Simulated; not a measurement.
**Cu_i (void) (+2) in a 54-atom cell of LiF (Fm-3m)**

Wanted: the geometry of Cu_i (void) at charge +2 in LiF (Fm-3m), and the states that it brings. We take a cell of 54 host atoms with 1 Cu put in.

Program: an electronic-structure code. Level of theory: plane-wave PAW DFT, PBEsol; relaxation and single points of a defect supercell at fixed charge in a uniform background. Results are calculated unless marked as measured.

## (1) Starting point

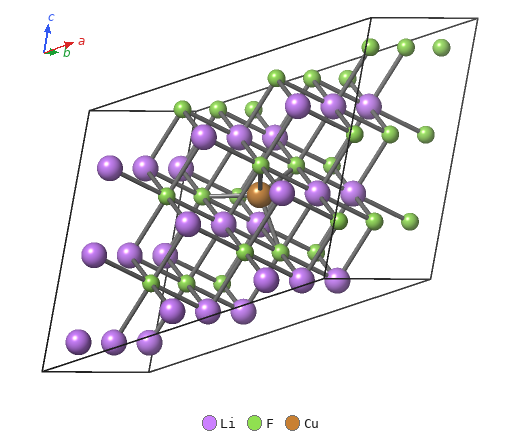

The cell as given, slightly off an axis (lithium purple, fluorine green, copper orange). Bonds to atoms that aren't drawn are left out.

The cell holds 55 atoms: 27 Li, 27 F and 1 Cu. Its edges and angles: a = 8.499 Å, b = 8.499 Å, c = 8.499 Å, α = 60.0°, β = 60.0°, γ = 60.0°. It derives from LiF (space group Fm-3m). Nearest the centre at fractional (0.083, 0.750, 0.750): Cu55 at 0.00 Å, Li17 at 1.73 Å, F54 at 1.73 Å, F16 at 1.73 Å, F12 at 1.73 Å, Li5 at 1.73 Å, Li13 at 1.73 Å, Li35 at 1.73 Å. The cell carries charge +2.

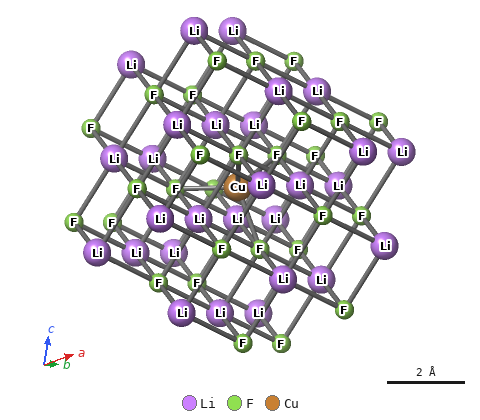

The atoms within 5 Å of the centre.

Coordinates:

```xyz
55
Lattice="0.0000 6.0099 6.0099 6.0099 0.0000 6.0099 6.0099 6.0099 0.0000" Properties=species:S:1:pos:R:3 pbc="T T T"
Li    0.0000    0.0000    0.0000
F     2.0033    2.0033    2.0033
Li    2.0033    2.0033    0.0000
F     4.0066    4.0066    2.0033
Li    4.0066    4.0066    0.0000
F     6.0099    6.0099    2.0033
Li    2.0033    0.0000    2.0033
F     4.0066    2.0033    4.0066
Li    4.0066    2.0033    2.0033
F     6.0099    4.0066    4.0066
Li    6.0099    4.0066    2.0033
F     8.0132    6.0099    4.0066
Li    4.0066    0.0000    4.0066
F     6.0099    2.0033    6.0099
Li    6.0099    2.0033    4.0066
F     8.0132    4.0066    6.0099
Li    8.0132    4.0066    4.0066
F    10.0165    6.0099    6.0099
Li    0.0000    2.0033    2.0033
F     2.0033    4.0066    4.0066
Li    2.0033    4.0066    2.0033
F     4.0066    6.0099    4.0066
Li    4.0066    6.0099    2.0033
F     6.0099    8.0132    4.0066
Li    2.0033    2.0033    4.0066
F     4.0066    4.0066    6.0099
Li    4.0066    4.0066    4.0066
F     6.0099    6.0099    6.0099
Li    6.0099    6.0099    4.0066
F     8.0132    8.0132    6.0099
Li    4.0066    2.0033    6.0099
F     6.0099    4.0066    8.0132
Li    6.0099    4.0066    6.0099
F     8.0132    6.0099    8.0132
Li    8.0132    6.0099    6.0099
F    10.0165    8.0132    8.0132
Li    0.0000    4.0066    4.0066
F     2.0033    6.0099    6.0099
Li    2.0033    6.0099    4.0066
F     4.0066    8.0132    6.0099
Li    4.0066    8.0132    4.0066
F     6.0099   10.0165    6.0099
Li    2.0033    4.0066    6.0099
F     4.0066    6.0099    8.0132
Li    4.0066    6.0099    6.0099
F     6.0099    8.0132    8.0132
Li    6.0099    8.0132    6.0099
F     8.0132   10.0165    8.0132
Li    4.0066    4.0066    8.0132
F     6.0099    6.0099   10.0165
Li    6.0099    6.0099    8.0132
F     8.0132    8.0132   10.0165
Li    8.0132    8.0132    8.0132
F    10.0165   10.0165   10.0165
Cu    9.0148    5.0082    5.0082
```

Known beforehand: the electronic dielectric constant, 2.09, and the static one, 9.46, from a response run on this crystal (DFPT, PBEsol) at that run's own cell.

The cell's shortest repeat is 8.5 Å.

The total moment is held at 1 μB.

## (2) Geometry, PBEsol

Each atom starts 0.05 Å or so off its site in a random direction: a symmetric start keeps its symmetry, and would miss off-centre moves and Jahn–Teller distortions. Forces are taken at one point at (¼, ¼, ¼). The cell holds 2 electrons fewer than the neutral one, with a uniform background that keeps it neutral on the whole. The electron count is odd, so at least one spin is unpaired; this run locks the moment at 1 μB.

A first try with fixed occupations did not converge (148 cycles in all, 69 s). This run has a Fermi–Dirac width of 0.01 eV.

Contents of qp2_M1.relax_smeared/input.yaml:

```yaml
crystal:
  lattice:
    - [0.0, 2.00329385, 2.00329385]
    - [2.00329385, 0.0, 2.00329385]
    - [2.00329385, 2.00329385, 0.0]
  atoms:
    - { symbol: Li, position: [0.0, 0.0, 0.0] }
    - { symbol: F, position: [0.5, 0.5, 0.5] }
  supercell: [3, 3, 3]
  defects: [{ interstitial: { symbol: Cu, position: [0.083333, 0.75, 0.75] } }]
total_charge: 2
basis:
  ecutwfc: 420
  xc_grid: 2
hamiltonian:
  xc: pbesol
  pseudopotentials: { kind: paw, paw: { folder: soft_1 }, xc_functional: pbe }
kpoints:
  mp_grid: { grid: [1, 1, 1], shift: [0.25, 0.25, 0.25] }
magnetization:
  spin_polarized: true
  initial_magnetization: 1
  spin_locking: { lock_magnetization: hard }
scf:
  occupations: { method: fermi_dirac, width: 0.01 }
  max_iter: 80
output:
  forces: true
  charged_corrections: { epsilon: 2.09, static_epsilon: 9.46 }
relax:
  f_tol: 0.02
  max_steps: 80
  random_displacement: { amplitude: 0.05, seed: 5965 }
checkpoint:
  write: "../qp2_M1.relax_smeared.run"
  compress: false
  write_wavefunctions: true
  write_every: 100000
```

On the command line:

```sh
> dft run input.yaml --threads 4 --pin off --max-ram 7536MiB --backend cpu --events-out ev --progress --plain --runs-dir out
```

Numbers of over 12 decimals in the logs are rounded to 6 here.

What it wrote:

```text
[... repeated set-up lines and file paths are left out, and long positions are rounded to six places ...]
Engine: dft, aarch64-unknown-linux-gnu
Pseudopotentials: kind: paw
Pseudopotential: Li, paw, valence charge 3, recommended cutoff 420 eV (normal), soft_1/Li.paw
Pseudopotential: F, paw, valence charge 7, recommended cutoff 420 eV (normal), soft_1/F.paw
Pseudopotential: Cu, paw, valence charge 19, recommended cutoff 420 eV (normal), soft_1/Cu.paw
Functional definition: PBEsol
  exchange = pbesol_x
  correlation = pbesol_c
Crystal: 55 atoms, lattice volume = 434.138 Å³
Basis set: ecut = 420 eV, 8441 PW (Γ), exchange–correlation on 120×120×120 points (8 copies of the dense FFT grid, shifted against one another)
Bands: 199, of which v1, the nominal top of the filled ones, is band 144 counted from 1 (143 counted from 0)
Symmetry: 1 space group operations
k-points: 1
Non-local potential: Li, projectors of the file, l = 0: 3, l = 1: 2, l = 2: 1
Non-local potential: F, projectors of the file, l = 0: 2, l = 1: 2, l = 2: 1
Non-local potential: Cu, projectors of the file, l = 0: 3, l = 1: 2, l = 2: 3, l = 3: 1
PAW form: soft (Blöchl's): semilocal exchange-correlation on the pseudo side does not see the compensation charge
PAW frozen core: F, regenerated for the run's functional, and the local potential with it (the file was generated under x = pbe(κ = 0.804, μ = 0.219515), c = pbe(β = 0.066725))
PAW frozen core: Cu, regenerated for the run's functional, and the local potential with it (the file was generated under x = pbe(κ = 0.804, μ = 0.219515), c = pbe(β = 0.066725))
PAW one-centre angular grid: Li, 110 points (default); XC on 64 Gauss nodes
PAW one-centre angular grid: F, 110 points (default); XC on 64 Gauss nodes
PAW one-centre angular grid: Cu, 590 points (default); XC on 64 Gauss nodes
Initial density: superposition of atomic densities (chi_scale 0.1, normalization cell, long waves 3 % of neutral atoms scaled as one to the charged cell's electrons (reshape's long-wave potential 1.03 eV rms, cloud 1.89 Å wide))
Starting moments: Σ|m| = 1 μB on 55 of 55 sites
Initial wavefunctions: pseudopotential atomic-orbital guess
Functional: x = pbesol(κ = 0.804, μ = 0.123457), c = pbesol(β = 0.046)
SCF iter   1: F=—  HF=-33797.750181 eV  |F-HF|=—  |Δ(HF+E_count)|=         —  Δρ=9.15e-2 (↑8.61e-2 ↓9.15e-2)  dr2=1.11e2  dr2_m=5.28e-1  M=1.000 μB ∫|m|=1.035 μB  β_m=0.30  ethr=3.10e-3  ⟨swp⟩=6.0  Hψ=1720  notcnv=0  defer=56
preconditioner: auto → Resta (q_TF=auto, 2.546 Å⁻¹)  ε∞=3.0  [insulator: Δε(μ)=0.077 eV  Ē_g=18.473 eV  σ=0.010 eV  W_gap=0.96  n_scr=112 (ndim 8)  ℏωp=26.0 eV  f_vac=0.000  D(μ)=4.03/eV (n_scr^D=14)  ε∞_Penn≈3.0]
spin=Collinear: Resta preconditioning applied to the charge; magnetization (m = ρ↑ − ρ↓) channel mixes plain (no charge-response kernel on spin).
SCF iter   2: F=—  HF=-33770.948021 eV  |F-HF|=—  |Δ(HF+E_count)|=    2.68e1  Δρ=4.76e-2 (↑4.33e-2 ↓4.76e-2)  dr2=3.41e1  dr2_m=1.96e-1  M=1.000 μB ∫|m|=1.037 μB  β_m=0.43  ethr=3.10e-3  ⟨swp⟩=4.0  Hψ=938  notcnv=0  defer=101
SCF iter   3: F=—  HF=-33762.931928 eV  |F-HF|=—  |Δ(HF+E_count)|=    8.02e0  Δρ=3.02e-2 (↑1.53e-2 ↓3.02e-2)  dr2=9.52e0  dr2_m=5.24e-1  M=1.000 μB ∫|m|=1.093 μB  β_m=0.44  ethr=3.10e-3  ⟨swp⟩=3.0  Hψ=760  notcnv=0  defer=100
SCF iter   4: F=—  HF=-33761.741897 eV  |F-HF|=—  |Δ(HF+E_count)|=    1.19e0  Δρ=1.72e-2 (↑9.68e-3 ↓1.72e-2)  dr2=3.21e0  dr2_m=1.55e-1  M=1.000 μB ∫|m|=1.080 μB  β_m=0.44  ethr=3.10e-3  ⟨swp⟩=2.0  Hψ=640  notcnv=0  defer=100
SCF iter   5: F=—  HF=-33762.364679 eV  |F-HF|=—  |Δ(HF+E_count)|=   6.23e-1  Δρ=4.39e-2 (↑8.45e-3 ↓4.39e-2)  dr2=6.21e0  dr2_m=1.49e0  M=1.000 μB ∫|m|=1.165 μB  β_m=0.72  ethr=1.12e-3  ⟨swp⟩=2.0  Hψ=498  notcnv=0  defer=100  recentre
SCF iter   6: F=—  HF=-33763.035069 eV  |F-HF|=—  |Δ(HF+E_count)|=   6.70e-1  Δρ=2.14e-2 (↑4.64e-3 ↓2.14e-2)  dr2=3.83e0  dr2_m=4.14e-1  M=1.000 μB ∫|m|=1.068 μB  β_m=0.65  ethr=1.12e-3  ⟨swp⟩=4.0  Hψ=612  notcnv=0  defer=100
SCF iter   7: F=—  HF=-33762.979973 eV  |F-HF|=—  |Δ(HF+E_count)|=   5.51e-2  Δρ=2.76e-2 (↑4.74e-3 ↓2.76e-2)  dr2=4.02e0  dr2_m=8.68e-1  M=1.000 μB ∫|m|=1.079 μB  β_m=0.55  ethr=1.12e-3  ⟨swp⟩=2.0  Hψ=468  notcnv=0  defer=100
SCF iter   8: F=—  HF=-33762.890809 eV  |F-HF|=—  |Δ(HF+E_count)|=   8.92e-2  Δρ=2.98e-2 (↑2.02e-3 ↓2.98e-2)  dr2=4.20e0  dr2_m=9.23e-1  M=1.000 μB ∫|m|=1.088 μB  β_m=0.54  ethr=1.12e-3  ⟨swp⟩=2.0  Hψ=302  notcnv=0  defer=100
SCF iter   9: F=—  HF=-33762.719709 eV  |F-HF|=—  |Δ(HF+E_count)|=   1.71e-1  Δρ=2.58e-2 (↑1.16e-3 ↓2.58e-2)  dr2=3.40e0  dr2_m=6.45e-1  M=1.000 μB ∫|m|=1.078 μB  β_m=0.63  ethr=1.12e-3  ⟨swp⟩=1.5  Hψ=300  notcnv=0  defer=100
SCF iter  10: F=—  HF=-33762.548110 eV  |F-HF|=—  |Δ(HF+E_count)|=   1.72e-1  Δρ=2.32e-2 (↑1.45e-3 ↓2.32e-2)  dr2=2.77e0  dr2_m=4.94e-1  M=1.000 μB ∫|m|=1.076 μB  β_m=0.52  ethr=1.12e-3  ⟨swp⟩=1.0  Hψ=458  notcnv=0  defer=100
SCF iter  11: F=—  HF=-33762.459575 eV  |F-HF|=—  |Δ(HF+E_count)|=   8.85e-2  Δρ=1.72e-2 (↑9.83e-4 ↓1.72e-2)  dr2=1.29e0  dr2_m=3.14e-1  M=1.000 μB ∫|m|=1.102 μB  β_m=0.76  ethr=9.66e-4  ⟨swp⟩=3.0  Hψ=316  notcnv=0  defer=100
SCF iter  12: F=—  HF=-33762.416007 eV  |F-HF|=—  |Δ(HF+E_count)|=   4.36e-2  Δρ=1.11e-2 (↑7.50e-4 ↓1.11e-2)  dr2=6.71e-1  dr2_m=1.14e-1  M=1.000 μB ∫|m|=1.049 μB  β_m=0.65  ethr=4.50e-4  ⟨swp⟩=4.0  Hψ=480  notcnv=0  defer=92
SCF iter  13: F=—  HF=-33762.408945 eV  |F-HF|=—  |Δ(HF+E_count)|=   7.06e-3  Δρ=3.37e-3 (↑5.80e-4 ↓3.37e-3)  dr2=6.39e-2  dr2_m=1.03e-2  M=1.000 μB ∫|m|=1.049 μB  β_m=0.56  ethr=2.34e-4  ⟨swp⟩=1.0  Hψ=306  notcnv=0  defer=92
SCF iter  14: F=—  HF=-33762.410714 eV  |F-HF|=—  |Δ(HF+E_count)|=   1.77e-3  Δρ=1.19e-2 (↑4.01e-4 ↓1.19e-2)  dr2=7.43e-1  dr2_m=1.36e-1  M=1.000 μB ∫|m|=1.051 μB  β_m=0.56  ethr=2.23e-5  ⟨swp⟩=2.0  Hψ=316  notcnv=0  defer=92
SCF iter  15: F=—  HF=-33762.417797 eV  |F-HF|=—  |Δ(HF+E_count)|=   7.08e-3  Δρ=1.30e-2 (↑3.32e-4 ↓1.30e-2)  dr2=8.10e-1  dr2_m=1.72e-1  M=1.000 μB ∫|m|=1.080 μB  β_m=0.35  ethr=2.23e-5  ⟨swp⟩=3.0  Hψ=334  notcnv=0  defer=92
SCF iter  16: F=—  HF=-33762.403199 eV  |F-HF|=—  |Δ(HF+E_count)|=   1.46e-2  Δρ=4.43e-3 (↑2.10e-4 ↓4.43e-3)  dr2=9.75e-2  dr2_m=1.99e-2  M=1.000 μB ∫|m|=1.053 μB  β_m=0.39  ethr=2.23e-5  ⟨swp⟩=2.0  Hψ=316  notcnv=0  defer=92
SCF iter  17: F=—  HF=-33762.402221 eV  |F-HF|=—  |Δ(HF+E_count)|=   9.78e-4  Δρ=5.46e-3 (↑1.96e-4 ↓5.46e-3)  dr2=1.53e-1  dr2_m=3.02e-2  M=1.000 μB ∫|m|=1.047 μB  β_m=0.35  ethr=2.23e-5  ⟨swp⟩=1.0  Hψ=382  notcnv=0  defer=92
[...]
relax step  14: F+E_penalty+E_count = -33770.38513023 eV  Δ(F+E_penalty+E_count) = -6.175e-2 eV  max|allowed force component| = 4.962e-1 eV/Å  Δτ_max = 0.2000 Å  (8 SCF iters, dr2 threshold 1.30e-5 eV, accepted)
relax step  15: F+E_penalty+E_count = -33770.48716517 eV  Δ(F+E_penalty+E_count) = -1.020e-1 eV  max|allowed force component| = 7.808e-2 eV/Å  Δτ_max = 0.0941 Å  (6 SCF iters, dr2 threshold 2.80e-5 eV, accepted)
relax step  16: F+E_penalty+E_count = -33770.49368634 eV  Δ(F+E_penalty+E_count) = -6.521e-3 eV  max|allowed force component| = 8.610e-2 eV/Å  Δτ_max = 0.0584 Å  (9 SCF iters, accepted)
relax step  17: F+E_penalty+E_count = -33770.49878291 eV  Δ(F+E_penalty+E_count) = -5.097e-3 eV  max|allowed force component| = 1.326e-1 eV/Å  Δτ_max = 0.0161 Å  (7 SCF iters, dr2 threshold 4.63e-7 eV, accepted)
relax step  18: F+E_penalty+E_count = -33770.51285840 eV  Δ(F+E_penalty+E_count) = -1.408e-2 eV  max|allowed force component| = 8.501e-2 eV/Å  Δτ_max = 0.1542 Å  (7 SCF iters, dr2 threshold 1.76e-5 eV, accepted)
relax step  19: F+E_penalty+E_count = -33770.52346289 eV  Δ(F+E_penalty+E_count) = -1.060e-2 eV  max|allowed force component| = 2.098e-2 eV/Å  Δτ_max = 0.0424 Å  (6 SCF iters, dr2 threshold 2.97e-6 eV, accepted)
SCF iter   1: F=—  HF=-33770.523352 eV  |F-HF|=—  |Δ(HF+E_count)|=         —  Δρ=5.20e-4 (↑3.89e-4 ↓5.20e-4)  dr2=1.28e-3  dr2_m=9.08e-5  M=1.000 μB ∫|m|=1.081 μB  β_m=0.30  ethr=3.80e-6  ⟨swp⟩=5.0  Hψ=1048  notcnv=0  defer=102
SCF iter   2: F=—  HF=-33770.523350 eV  |F-HF|=—  |Δ(HF+E_count)|=   1.66e-6  Δρ=3.41e-4 (↑2.70e-4 ↓3.41e-4)  dr2=5.72e-4  dr2_m=3.37e-5  M=1.000 μB ∫|m|=1.081 μB  β_m=0.54  ethr=4.44e-7  ⟨swp⟩=2.0  Hψ=460  notcnv=0  defer=102
SCF iter   3: F=—  HF=-33770.523413 eV  |F-HF|=—  |Δ(HF+E_count)|=   6.26e-5  Δρ=1.12e-4 (↑7.81e-5 ↓1.12e-4)  dr2=1.07e-4  dr2_m=2.59e-6  M=1.000 μB ∫|m|=1.081 μB  β_m=0.51  ethr=1.99e-7  ⟨swp⟩=2.0  Hψ=582  notcnv=0  defer=102
SCF iter   4: F=—  HF=-33770.523418 eV  |F-HF|=—  |Δ(HF+E_count)|=   5.61e-6  Δρ=5.16e-5 (↑2.93e-5 ↓5.16e-5)  dr2=2.02e-5  dr2_m=7.97e-7  M=1.000 μB ∫|m|=1.081 μB  β_m=0.48  ethr=3.72e-8  ⟨swp⟩=2.0  Hψ=584  notcnv=0  defer=102
SCF iter   5: F=—  HF=-33770.523995 eV  |F-HF|=—  |Δ(HF+E_count)|=   5.76e-4  Δρ=1.87e-5 (↑1.44e-5 ↓1.87e-5)  dr2=2.56e-6  dr2_m=1.29e-7  M=1.000 μB ∫|m|=1.081 μB  β_m=0.64  ethr=7.03e-9  ⟨swp⟩=2.0  Hψ=583  notcnv=0  defer=102
SCF iter   6: F=—  HF=-33770.523995 eV  |F-HF|=—  |Δ(HF+E_count)|=   3.10e-7  Δρ=4.11e-6 (↑3.60e-6 ↓4.11e-6)  dr2=1.51e-7  dr2_m=4.21e-9  M=1.000 μB ∫|m|=1.081 μB  β_m=0.69  ethr=8.94e-10  ⟨swp⟩=2.0  Hψ=578  notcnv=0  defer=102
SCF iter   7: F=-33770.523995 eV  HF=-33770.523995 eV  |F-HF|=8.03e-9  |Δ(HF+E_count)|=   5.93e-8  Δρ=1.84e-6 (↑1.52e-6 ↓1.84e-6)  dr2=2.76e-8  dr2_m=5.83e-10  M=1.000 μB ∫|m|=1.081 μB  ethr=3.48e-11  ⟨swp⟩=3.0  Hψ=979  notcnv=0
SCF 20 converged in 7 iterations: F = -33770.523995 eV  dr2 = 2.76e-8
relax step  20: F+E_penalty+E_count = -33770.52399492 eV  Δ(F+E_penalty+E_count) = -5.320e-4 eV  max|allowed force component| = 8.335e-3 eV/Å  Δτ_max = 0.0134 Å  (7 SCF iters, accepted)
NSCF: frozen V_eff on 1 k-points
the band table was solved once a step of the walk had ended and its energy, with any forces and stress, was formed, with the checks that follow a solve (1652 applications of the Hamiltonian). They found nothing against the state; [...]
SCF converged after 7 iterations
Stability checked in part: among states of this total moment the steps that led to this state did not find it unstable. No probe was made; neither looks for a lower state of another moment (fixed_total_moment; see scf.lower_state_search)
Magnetization: 1.0000 μB (144.0000 up, 143.0000 down)
Absolute magnetization: 1.0705 μB (∫|ρ↑−ρ↓|, with the PAW one-centre terms)
Spin contamination: 0.0008 ħ² per cell (⟨S²⟩ above its minimum at these occupations)
Per-site moments (μB) at R_I (Å): [(4.836809100423484e-6, 0.797593), (0.00117833, 0.802165), (-0.000187638, 0.773988), [... 52 left out ...]
Free energy (F): -33770.523995 eV
Harris-Foulkes:  -33770.523995 eV  (|F-HF|=8.03e-9)
Internal energy: -33770.523995 eV  (E = F + TS)
E sigma→0 (E₀):  -33770.523995 eV
Fermi energy:    3.332990 (↑ 6.046654, ↓ 3.332990) eV
--- Per-component energies (eV) ---
  E_band       = -3625.334746
  E_kinetic    = 6072.369667
  E_local      = -24533.254629  (includes V_loc(G=0)·N_el)
  E_nonlocal   = 2731.013817
  E_hartree    = 9155.800939
  E_xc         = -2372.523101
  E_vxc        = -3065.216883  (∫ρ·V_xc dr)
  E_paw        = -7737.690386  (= ΣΔE_a)
  E_vpaw       = -3141.874420  (= ΣTr[D̂ρ^β])
  E_aug_tail   = 0.027308  (compensation charges beyond the density's cutoff)
  E_ewald      = -17087.619763
  E_core_change = 1.352155  (= ΣΔE_core)
  E_smearing   = -0.000000  (= −TS)
  E_closure    = 0.000000  (closes the sum)
  E_deformation_potential = 32.776861  (in the stress; not in F)
  Σ components = -33770.523995   (vs F -33770.523995, Δ=0.00e0)
--- Forces (eV/Å), atoms counted from 1 ---
  atom   1  Li    -0.00009500    -0.00081234     0.00106936
  atom   2  F      0.00030879     0.00025908    -0.00002004
  [... 2 atoms left out ...]
  atom   5  Li     0.00831827     0.00148900     0.00833494
  [... 6 atoms left out ...]
  atom  12  F     -0.00217227     0.00352346    -0.00216649
  atom  13  Li    -0.00042965    -0.00151060     0.00138402
  [... 2 atoms left out ...]
  atom  16  F     -0.00170576    -0.00006924     0.00163356
  atom  17  Li    -0.00721667    -0.00165433    -0.00727471
  atom  18  F      0.00161470     0.00012748     0.00150283
  [... 16 atoms left out ...]
  atom  35  Li     0.00132785    -0.00129940    -0.00038349
  [... 12 atoms left out ...]
  atom  48  F      0.00118222     0.00092814    -0.00013386
  [... 5 atoms left out ...]
  atom  54  F      0.00120493    -0.00017168    -0.00124107
  atom  55  Cu     0.00134164    -0.00433732     0.00073061
  max |Σ_I F_I| component: 6.37e-6 eV/Å
--- Charged-cell corrections in eV (Makov–Payne, q = +2.000 e, ε = 9.460) ---
  F (periodic)     = -33770.523995  (uncorrected; the corrections below are reported, never added to it)
  E_corr1          = +1.161237  (monopole, q²α_M/2εL)
  F Makov-Payne    = -33769.362757  (F + E_corr1; no measured alignment; for a localised charge, not one spread in a band: unchecked)
  no potential alignment in this run, which stands beside a crystal: run the host's input off dft write-host-input, and read the two finished runs by dft place-levels (neither reads a slab, a wire or a sheet, whose cell leaves a vacuum)
--- Band table (eV) ---
  k-point 0 ↑: bands = ["-109.2023", "-67.3642", "-66.8622", "-65.9376", [... 191 left out ...] "18.7626", "18.7768", "18.9409", "19.0616"]
  k-point 0 ↓: bands = ["-108.3023", "-66.0825", "-65.9113", "-65.5614", [... 191 left out ...] "18.7749", "18.7800", "18.9513", "19.0638"]
--- Relaxed structure (20 steps of the walk, 19 accepted, 0 SCFs on fresh bases) ---
  F+E_penalty+E_count = -33770.52399492 eV   max|allowed force component| = 8.335e-3 eV/Å
  atoms:
    - { symbol: Li, position: [-0.004317, -0.000873, 0.012141] }
    - { symbol: F, position: [0.168527, 0.173699, 0.158126] }
    [... 2 atoms left out ...]
    - { symbol: Li, position: [0.014202, 0.071821, 0.679088] }
    [... 6 atoms left out ...]
    - { symbol: F, position: [0.130907, 0.556298, 0.795797] }
    - { symbol: Li, position: [-0.012197, 0.659094, 0.027993] }
    [... 2 atoms left out ...]
    - { symbol: F, position: [0.212680, 0.830774, 0.457028] }
    - { symbol: Li, position: [-0.009407, 0.589689, 0.655474] }
    - { symbol: F, position: [0.154025, 0.845657, 0.818908] }
    [... 16 atoms left out ...]
    - { symbol: Li, position: [0.363098, 0.659100, 0.652689] }
    [... 12 atoms left out ...]
    - { symbol: F, position: [0.820822, 0.488553, 0.846659] }
    [... 5 atoms left out ...]
    - { symbol: F, position: [0.792137, 0.830771, 0.877578] }
    - { symbol: Cu, position: [0.002425, 0.830732, 0.667316] }
```

Wall time 2.7 min (4 threads of Arm Neoverse V2, shared host); peak memory 1.3 GiB; 10 min of CPU time.

[end of part 1 of 2]

[Logs are printed without paths, hosts, clocks, repeated set-up lines and the standing remarks that a program may print on its own settings, such as how far it seeks lower states.]

[Hosts, paths, dates, database ids (printed as entryN), source tags and the programs' standing remarks are cut or masked in the printed files.]

[A defect's name tells the site on which it was built; relaxed atoms can leave that site.]

[For some hosts the program warned that the k-mesh of the response run may be too coarse for force constants and the static dielectric constant; such warnings are not shown here.]
